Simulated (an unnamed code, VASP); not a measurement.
# Cu2O (Cuprite) in two plane-wave programs

Aim: how closely do two programs agree when they are given the same cell, functional and k mesh? The cell comes out of the VASP series on this material, whose earlier steps may have relaxed, scaled or displaced it; both programs get it as it stands.

Program: the unnamed code. Level of theory: plane waves, with VASP 6.6.1 beside it; relaxation of cell and atoms at PBE and zone-centre phonons at PBE. Results are calculated unless marked as measured.

## Step 1: Set-up

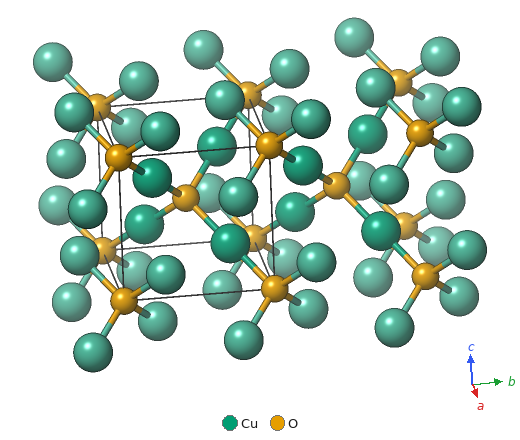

Start, viewed slightly off an axis; copper teal, oxygen orange. 1×2×1 cells are drawn. Some periodic images of atoms are drawn too.

Structure file:

```cif
data_structure
_symmetry_space_group_name_H-M 'Pn-3m:1'
_symmetry_Int_Tables_number 224
_cell_length_a 4.3078
_cell_length_b 4.3078
_cell_length_c 4.3078
_cell_angle_alpha 90.000
_cell_angle_beta 90.000
_cell_angle_gamma 90.000
_cell_volume 79.94
loop_
_atom_site_label
_atom_site_type_symbol
_atom_site_symmetry_multiplicity
_atom_site_Wyckoff_symbol
_atom_site_fract_x
_atom_site_fract_y
_atom_site_fract_z
_atom_site_occupancy
Cu1 Cu 4 b 0.25000 0.25000 0.25000 1
O1 O 2 a 0.00000 0.00000 0.00000 1
```

## Step 2: VASP: relaxation of cell and atoms, PBE

The relaxed volume is the usual yardstick between codes: its relative difference is about their pressure difference at one cell divided by the bulk modulus.

Lines of VASP's logs that name or quote its potential files are left out.

File INCAR:

```
SYSTEM = Cu2O
PREC = Accurate
ENCUT = 520
EDIFF = 1E-06
NELM = 100
ISMEAR = 0
SIGMA = 0.05
LREAL = .FALSE.
ALGO = Normal
GGA = PE
NBANDS = 34
LASPH = .TRUE.
LORBIT = 11
LWAVE = .FALSE.
LCHARG = .FALSE.
KPAR = 4
IBRION = 2
NSW = 60
ISIF = 3
EDIFFG = -0.01
```

File POSCAR:

```
Cu2O
1.0
    4.3078385414      0.0000000000      0.0000000000
    0.0000000000      4.3078385414      0.0000000000
    0.0000000000      0.0000000000      4.3078385414
Cu O
4 2
Direct
    0.2500000000      0.2500000000      0.2500000000
    0.2500000000      0.7500000000      0.7500000000
    0.7500000000      0.7500000000      0.2500000000
    0.7500000000      0.2500000000      0.7500000000
    0.0000000000      0.0000000000      0.0000000000
    0.5000000000      0.5000000000      0.5000000000
```

File KPOINTS:

```
Automatic mesh
0
Gamma
5 5 5
0 0 0
```

The projector-augmented-wave data sets are Cu and O (PBE family, release 64).

Command:

```sh
> mpirun -np 4 vasp_std
```

Numbers of over 12 decimals in the logs are rounded to 6 here.

The program printed:

```text
[banner, memory and clock lines left out]
running    4 mpi-ranks, on    1 nodes
 distrk:  each k-point on    1 cores,    4 groups
 distr:  one band on    1 cores,    1 groups

 POSCAR found type information on POSCAR CuO
 POSCAR found :  2 types and       6 ions
 LDA part: xc-table for (Slater+PW92), standard interpolation
 POSCAR, INCAR and KPOINTS ok, starting setup
 FFT: planning ... GRIDC
 FFT: planning ... GRID_SOFT
 FFT: planning ... GRID
 WAVECAR not read
 entering main loop
       N       E                     dE             d eps       ncg     rms          rms(c)
DAV:   1     0.519993164075E+03    0.51999E+03   -0.25539E+04   688   0.256E+03
DAV:   2     0.549251443228E+02   -0.46507E+03   -0.45077E+03   684   0.463E+02
DAV:   3    -0.279195623688E+02   -0.82845E+02   -0.79545E+02   952   0.219E+02
DAV:   4    -0.332818608314E+02   -0.53623E+01   -0.52905E+01  1032   0.619E+01
DAV:   5    -0.333368087798E+02   -0.54948E-01   -0.54882E-01   936   0.811E+00    0.183E+01
DAV:   6    -0.305536911002E+02    0.27831E+01   -0.61379E+01   896   0.144E+02    0.126E+01
DAV:   7    -0.272104019447E+02    0.33433E+01   -0.15036E+01   890   0.942E+01    0.325E+00
DAV:   8    -0.273175890585E+02   -0.10719E+00   -0.19191E+00   850   0.830E+00    0.160E+00
DAV:   9    -0.272946922624E+02    0.22897E-01   -0.11311E-01   928   0.446E+00    0.672E-01
DAV:  10    -0.272879512352E+02    0.67410E-02   -0.46022E-02   966   0.343E+00    0.294E-01
DAV:  11    -0.272868154425E+02    0.11358E-02   -0.87484E-03  1122   0.108E+00    0.882E-02
DAV:  12    -0.272866789286E+02    0.13651E-03   -0.11144E-03   944   0.335E-01    0.217E-02
DAV:  13    -0.272866911550E+02   -0.12226E-04   -0.14439E-04   930   0.159E-01    0.822E-03
DAV:  14    -0.272866902717E+02    0.88324E-06   -0.10309E-05   786   0.686E-02    0.264E-03
DAV:  15    -0.272866901918E+02    0.79925E-07   -0.13036E-06   432   0.200E-02
   1 F= -.27286690E+02 E0= -.27286690E+02  d E =-.272867E+02
 curvature:   0.00 expect dE= 0.000E+00 dE for cont linesearch  0.000E+00
 trial: gam= 0.00000 g(F)=  0.397E-56 g(S)=  0.964E-05 ort = 0.000E+00 (trialstep = 0.100E+01)
 search vector abs. value=  0.964E-05
 reached required accuracy - stopping structural energy minimisation
```

Hardware: 4 MPI ranks of Intel Xeon 6975P-C (Granite Rapids), shared host.

From OUTCAR (step 2):

```text
ion  position               nearest neighbor table
   1  0.250  0.250  0.250-   5 1.87   6 1.87
   2  0.250  0.750  0.750-   5 1.87   6 1.87
   3  0.750  0.750  0.250-   5 1.87   6 1.87
   4  0.750  0.250  0.750-   5 1.87   6 1.87
   5  0.000  0.000  0.000-   1 1.87   2 1.87   3 1.87   4 1.87
   6  0.500  0.500  0.500-   1 1.87   2 1.87   3 1.87   4 1.87

  LATTYP: Found a simple cubic cell.
 ALAT       =     4.3078385414

 Subroutine GETGRP returns: Found 48 space group operations
 (whereof 24 operations were pure point group operations)

The static configuration has the point symmetry T_d .
 The point group associated with its full space group is O_h .

 Found     10 irreducible k-points:

   k-points           NKPTS =     10   k-points in BZ     NKDIM =     10   number of bands    NBANDS=     34

   dimension x,y,z NGX =    32 NGY =   32 NGZ =   32
   dimension x,y,z NGXF=    64 NGYF=   64 NGZF=   64

   ENCUT  =  520.0 eV  38.22 Ry    6.18 a.u.   8.01  8.01  8.01*2*pi/ulx,y,z

   NELECT =      56.0000    total number of electrons

 k-points in reciprocal lattice and weights: Automatic mesh
   0.00000000  0.00000000  0.00000000       0.008
   0.20000000  0.00000000  0.00000000       0.048
   0.40000000  0.00000000  0.00000000       0.048
   0.20000000  0.20000000  0.00000000       0.096
   0.40000000  0.20000000  0.00000000       0.192
   0.40000000  0.40000000  0.00000000       0.096
   0.20000000  0.20000000  0.20000000       0.064
   0.40000000  0.20000000  0.20000000       0.192
   0.40000000  0.40000000  0.20000000       0.192
   0.40000000  0.40000000  0.40000000       0.064

 average (electrostatic) potential at core
       1 -66.3125       2 -66.3125       3 -66.3125       4 -66.3125       5 -72.2049
       6 -72.2049

 E-fermi :   4.6309

 k-point     1 :       0.0000    0.0000    0.0000
  band No.  band energies     occupation
    ...
     24       2.9074      2.00000
     25       2.9074      2.00000
     26       4.4049      2.00000
     27       4.4049      2.00000
     28       4.4049      2.00000
     29       4.8711      0.00000
     30       5.7691      0.00000
     31       5.7691      0.00000
     32      12.1532      0.00000
     33      12.1532      0.00000
    ...

 k-point     2 :       0.2000    0.0000    0.0000
  band No.  band energies     occupation
    ...
     24       2.8873      2.00000
     25       2.8873      2.00000
     26       3.4169      2.00000
     27       4.3130      2.00000
     28       4.3130      2.00000
     29       5.2140      0.00000
     30       6.3505      0.00000
     31       6.7811      0.00000
     32      11.6428      0.00000
     33      11.9801      0.00000
    ...

 k-point     3 :       0.4000    0.0000    0.0000
  band No.  band energies     occupation
    ...
     24       2.8064      2.00000
     25       3.1820      2.00000
     26       3.1820      2.00000
     27       4.0916      2.00000
     28       4.0916      2.00000
     29       6.0953      0.00000
     30       6.9959      0.00000
     31       7.7560      0.00000
     32       9.6728      0.00000
     33      11.7032      0.00000
    ...

  Total       -0.0199920     -0.0199920     -0.0199920     -0.0000000     -0.0000000     -0.0000000
  in kB       -0.4006725     -0.4006725     -0.4006725     -0.0000000     -0.0000000     -0.0000000
  external PRESSURE =      -0.4006725 kB  Pullay stress =       0.0000000 kB

  energy-cutoff  :      520.00
  volume of cell :       79.94
      direct lattice vectors                 reciprocal lattice vectors
     4.307838541  0.000000000  0.000000000     0.232134977  0.000000000  0.000000000
     0.000000000  4.307838541  0.000000000     0.000000000  0.232134977  0.000000000
     0.000000000  0.000000000  4.307838541     0.000000000  0.000000000  0.232134977

 POSITION                                       TOTAL-FORCE (eV/Angst)
 -----------------------------------------------------------------------------------
      1.07696      1.07696      1.07696        -0.000000     -0.000000      0.000000
      1.07696      3.23088      3.23088        -0.000000      0.000000      0.000000
      3.23088      3.23088      1.07696         0.000000      0.000000     -0.000000
      3.23088      1.07696      3.23088         0.000000      0.000000      0.000000
      0.00000      0.00000      0.00000        -0.000000      0.000000     -0.000000
      2.15392      2.15392      2.15392        -0.000000      0.000000     -0.000000
 -----------------------------------------------------------------------------------
    total drift:                               -0.000000      0.000000      0.000000

  FREE ENERGIE OF THE ION-ELECTRON SYSTEM (eV)
  ---------------------------------------------------
  free  energy   TOTEN  =       -27.2866901918 eV

  energy  without entropy=      -27.2866901918  energy(sigma->0) =      -27.28669019

 reached required accuracy - stopping structural energy minimisation

 total charge
# of ion       s       p       d       tot
------------------------------------------
    1        0.414   0.305   9.224   9.943
    2        0.414   0.305   9.224   9.943
    3        0.414   0.305   9.224   9.943
    4        0.414   0.305   9.224   9.943
    5        1.544   3.466   0.000   5.010
    6        1.544   3.466   0.000   5.010
--------------------------------------------------
tot          4.744   8.152  36.897  49.793

[... 3 further parts left out ...]
```

CONTCAR:

```
Cu2O
   1.00000000000000
     4.3078385413999998    0.0000000000000000    0.0000000000000000
     0.0000000000000000    4.3078385413999998    0.0000000000000000
     0.0000000000000000    0.0000000000000000    4.3078385413999998
  Cu              O
     4     2
Direct
     0.2500000000000000    0.2500000000000000    0.2500000000000000
     0.2500000000000000    0.7500000000000000    0.7500000000000000
     0.7500000000000000    0.7500000000000000    0.2500000000000000
     0.7500000000000000    0.2500000000000000    0.7500000000000000
     0.0000000000000000    0.0000000000000000    0.0000000000000000
     0.5000000000000000    0.5000000000000000    0.5000000000000000
```

## Step 3: unnamed code: relaxation of cell and atoms, PBE

The unnamed code runs on its default PAW (the set named soft_2) files.

The same cell, functional, mesh and smearing now go to the unnamed code, which takes its cutoff from its data sets.

File input.yaml:

```yaml
crystal:
  lattice:
    - [4.3078385414, 0.0, 0.0]
    - [0.0, 4.3078385414, 0.0]
    - [0.0, 0.0, 4.3078385414]
  atoms:
    - { symbol: Cu, position: [0.25, 0.25, 0.25] }
    - { symbol: Cu, position: [0.25, 0.75, 0.75] }
    - { symbol: Cu, position: [0.75, 0.75, 0.25] }
    - { symbol: Cu, position: [0.75, 0.25, 0.75] }
    - { symbol: O, position: [0.0, 0.0, 0.0] }
    - { symbol: O, position: [0.5, 0.5, 0.5] }
hamiltonian:
  xc: pbe
  pseudopotentials: { kind: paw }
kpoints:
  mp_grid: { grid: [5, 5, 5] }
scf:
  occupations: { method: gaussian, width: 0.05 }
relax:
  f_tol: 0.01
  max_steps: 60
  cell: { stress_tol: 0.05 }
output:
  forces: true
  stress: true
```

Command:

```sh
> dft run input.yaml --threads 4 --pin off --max-ram 9216MiB --backend cpu --events-out ev --progress --plain --runs-dir out
```

The program printed:

```text
Engine: dft, aarch64-unknown-linux-gnu
Pseudopotentials: kind: paw
Pseudopotential: Cu, paw, valence charge 19, recommended cutoff 420 eV (normal), Cu.paw
Pseudopotential: O, paw, valence charge 6, recommended cutoff 420 eV (normal), O.paw
Functional definition: PBE
  parameter kappa = 0.804
  parameter beta = 0.066725
  exchange = pbe_x(kappa = kappa, mu = beta*pi^2/3)
  correlation = pbe_c(beta = beta)
Crystal: 6 atoms, lattice volume = 79.943 Å³
Basis set: ecut = 420 eV, 1551 PW (Γ), exchange–correlation on 60×60×60 points (8 copies of the dense FFT grid, shifted against one another)
Bands: 53, of which v1, the nominal top of the filled ones, is band 44 counted from 1 (43 counted from 0)
Symmetry: 48 space group operations
Space group: Pn-3m (ITA 224), of the structure as read, at distance tolerance 4.3e-5 Å
k-points: 10 of 125
Non-local potential: Cu, projectors of the file, l = 0: 3, l = 1: 2, l = 2: 3, l = 3: 1
Non-local potential: O, projectors of the file, l = 0: 2, l = 1: 2, l = 2: 1
PAW form: soft (Blöchl's): semilocal exchange-correlation on the pseudo side does not see the compensation charge
PAW one-centre angular grid: Cu, 590 points (default); XC on 64 Gauss nodes
PAW one-centre angular grid: O, 110 points (default); XC on 64 Gauss nodes
Initial density: superposition of atomic densities (neutral atoms: chi_scale 0, normalization atom), corrected by the library's trained network
Initial wavefunctions: pseudopotential atomic-orbital guess
Functional: x = pbe(κ = 0.804, μ = 0.219515), c = pbe(β = 0.066725)
SCF iter   1: F=—  HF=-27632.987078 eV  |F-HF|=—  |Δ(HF+E_count)|=         —  Δρ=1.60e-3  dr2=9.05e-4  ethr=1.77e-3  ⟨swp⟩=6.1  Hψ=1940  notcnv=0  defer=3
preconditioner: auto → Resta (q_TF=auto, 2.772 Å⁻¹)  ε∞=11.1  [insulator: Δε(μ)=0.464 eV  Ē_g=9.785 eV  σ=0.050 eV  W_gap=1.00  n_scr=26 (ndim 8)  ℏωp=31.1 eV  f_vac=0.024  D(μ)=0.00/eV (n_scr^D=0)  ε∞_Penn≈11.1]
SCF iter   2: F=—  HF=-27632.987593 eV  |F-HF|=—  |Δ(HF+E_count)|=   5.15e-4  Δρ=6.52e-4  dr2=1.63e-4  ethr=1.03e-6  ⟨swp⟩=2.9  Hψ=1035  notcnv=0  defer=6
SCF iter   3: F=—  HF=-27632.987776 eV  |F-HF|=—  |Δ(HF+E_count)|=   1.83e-4  Δρ=7.60e-4  dr2=2.59e-4  ethr=1.86e-7  ⟨swp⟩=2.0  Hψ=936  notcnv=0  defer=6
SCF iter   4: F=—  HF=-27632.987798 eV  |F-HF|=—  |Δ(HF+E_count)|=   2.16e-5  Δρ=1.34e-4  dr2=1.03e-5  ethr=1.86e-7  ⟨swp⟩=2.0  Hψ=701  notcnv=0  defer=6
SCF iter   5: F=—  HF=-27632.987639 eV  |F-HF|=—  |Δ(HF+E_count)|=   1.59e-4  Δρ=1.01e-4  dr2=7.47e-6  ethr=1.17e-8  ⟨swp⟩=2.0  Hψ=776  notcnv=0  defer=6
SCF iter   6: F=—  HF=-27632.987638 eV  |F-HF|=—  |Δ(HF+E_count)|=   1.31e-6  Δρ=3.65e-5  dr2=7.90e-7  ethr=8.48e-9  ⟨swp⟩=2.0  Hψ=717  notcnv=0  defer=6
SCF iter   7: F=—  HF=-27632.987637 eV  |F-HF|=—  |Δ(HF+E_count)|=   4.20e-8  Δρ=1.69e-5  dr2=1.11e-7  ethr=8.98e-10  ⟨swp⟩=2.1  Hψ=720  notcnv=0  defer=6
SCF iter   8: F=-27632.987638 eV  HF=-27632.987638 eV  |F-HF|=9.80e-9  |Δ(HF+E_count)|=   8.37e-8  Δρ=8.93e-6  dr2=3.33e-8  ethr=1.14e-10  ⟨swp⟩=3.6  Hψ=1522  notcnv=0
SCF 1 converged in 8 iterations: F = -27632.987638 eV  dr2 = 3.33e-8
  greatest PAW one-centre occupation: 1.000 electrons in one spin orbital (limit 2), on the Cu atom at site 3 (counted from 0), in its partial waves of l = 0
relax step   1: F+E_penalty+E_count = -27632.98763753 eV  Δ(F+E_penalty+E_count) = +0.000e0 eV  max|allowed force component| = 4.240e-18 eV/Å  Δτ_max = 0.0000 Å  P = -0.693 GPa  Ω = 79.943 Å³  (8 SCF iters, dr2 threshold 1.00e-7 eV, accepted)
[...]
relax step   2: F+E_penalty+E_count = -27632.98896978 eV  Δ(F+E_penalty+E_count) = -1.332e-3 eV  max|allowed force component| = 2.005e-17 eV/Å  Δτ_max = 0.0000 Å  P = -0.367 GPa  Ω = 79.711 Å³  energy of the carried Pulay correction = +5.662e-4 eV  (4 SCF iters, dr2 threshold 6.00e-7 eV, accepted)
[...]
relax step   3: F+E_penalty+E_count = -27632.98989954 eV  Δ(F+E_penalty+E_count) = -9.298e-4 eV  max|allowed force component| = 1.079e-17 eV/Å  Δτ_max = 0.0000 Å  P = +0.006 GPa  Ω = 79.452 Å³  energy of the carried Pulay correction = +1.203e-3 eV  (6 SCF iters, dr2 threshold 3.38e-7 eV, accepted)
[...]
relax step   4: F+E_penalty+E_count = -27632.98900376 eV  Δ(F+E_penalty+E_count) = +8.958e-4 eV  max|allowed force component| = 8.095e-18 eV/Å  Δτ_max = 0.0000 Å  P = -0.017 GPa  Ω = 79.452 Å³  stress off target by 1.73e-2 GPa  SCF on the basis re-selected at this cell (its energy is not comparable with the rows above)  (7 SCF iters)
basis re-selected at this cell: Δ(F+E_penalty+E_count) = +8.958e-4 eV, ΔP = -0.023 GPa vs the last step (what re-selecting the basis moved, of the pressure what is left beyond the Pulay correction that the steps carried, after the strain that the cell walked since its last selection, with what the two solves' SCF thresholds leave and, on support functions, any second-order correction that the steps lacked; it is no m [...]
SCF converged after 7 iterations
Free energy (F): -27632.989004 eV
Harris-Foulkes:  -27632.989004 eV  (|F-HF|=1.46e-11)
Internal energy: -27632.989004 eV  (E = F + TS)
E sigma→0 (E₀):  -27632.989004 eV
Fermi energy:    10.768848 eV
--- Per-component energies (eV) ---
  E_band       = -1862.369247
  E_kinetic    = 1543.065349
  E_local      = -19930.048779  (includes V_loc(G=0)·N_el)
  E_nonlocal   = 1677.350131
  E_hartree    = 8696.398840
  E_xc         = -497.781071
  E_vxc        = -639.803145  (∫ρ·V_xc dr)
  E_paw        = -6982.856263  (= ΣΔE_a)
  E_vpaw       = -1905.736560  (= ΣTr[D̂ρ^β])
  E_aug_tail   = 0.005540  (compensation charges beyond the density's cutoff)
  E_ewald      = -12139.122751
  E_smearing   = -0.000000  (= −TS)
  E_closure    = -0.000000  (closes the sum)
  Σ components = -27632.989004   (vs F -27632.989004, Δ=0.00e0)
--- Forces (eV/Å), atoms counted from 1 ---
  atom   1  Cu    -0.00000000     0.00000000    -0.00000000
  atom   2  Cu     0.00000000     0.00000000    -0.00000000
  atom   3  Cu     0.00000000     0.00000000     0.00000000
  atom   4  Cu    -0.00000000     0.00000000    -0.00000000
  atom   5  O     -0.00000000    -0.00000000     0.00000000
  atom   6  O      0.00000000     0.00000000    -0.00000000
  max |Σ_I F_I| component: 2.31e-18 eV/Å
--- Stress (GPa, compression-positive) ---
       -0.017268       0.000000      -0.000000
        0.000000      -0.017268       0.000000
       -0.000000       0.000000      -0.017268
  P = ⅓ Tr σ = -0.0173 GPa (-0.173 kbar)
--- Relaxed structure (3 steps of the walk, 3 accepted, 1 SCFs on fresh bases) ---
  F+E_penalty+E_count = -27632.98900376 eV   max|allowed force component| = 8.095e-18 eV/Å   (the final SCF, on the basis selected at the relaxed cell)
  cell:  # Å, volume = 79.4516 Å³
    - [4.299001, 0, 0]
    - [0, 4.299001, 0]
    - [0, 0, 4.299001]
  atoms:
    - { symbol: Cu, position: [0.250000, 0.250000, 0.250000] }
    - { symbol: Cu, position: [0.250000, 0.75, 0.75] }
    - { symbol: Cu, position: [0.75, 0.75, 0.250000] }
    - { symbol: Cu, position: [0.75, 0.250000, 0.75] }
    - { symbol: O, position: [0, 0, 0] }
    - { symbol: O, position: [0.500000, 0.500000, 0.500000] }
```

Run time: 2.9 s. Hardware: 4 threads of Arm Neoverse V1, shared host; peak memory 0.4 GiB.

## Step 4: Differences

Known differences besides the PAW data sets themselves: both relaxations stop at a tolerance, which leaves soft axes loose, and VASP keeps its plane-wave basis; the data sets hold 88 valence electrons in the unnamed code (default PAW (the set named soft_2) files) and 56 in VASP; the cutoff is 420 eV in the unnamed code and 520 eV in VASP; the unnamed code adds a Pulay correction to the stress that steers its cell, VASP none. Total energies have different zeros and are not compared.

Both answers:

| quantity | unnamed code | VASP | difference |
| --- | --- | --- | --- |
| volume (Å³) | 79.45 | 79.94 | -0.61 % |
| edge a after relaxation, in the typed setting (Å) | 4.299 | 4.308 | -0.20 % |

The walks stopped with -0.02 GPa left in the unnamed code and -0.04 GPa in VASP; each walk ends within a tolerance, so the volume difference is uncertain by about these residues over the bulk modulus, most in soft cells.

(Part 1 of 2 ends here.)

[Lines on the potential files, build, host, timing and source positions are cut from VASP's logs without a mark.]

[Logs are printed without paths, hosts, clocks, repeated set-up lines and the standing remarks that a program may print on its own settings, such as how far it seeks lower states.]

[Hosts, paths, dates, database ids (printed as entryN), source tags and the programs' standing remarks are cut or masked in the printed files.]
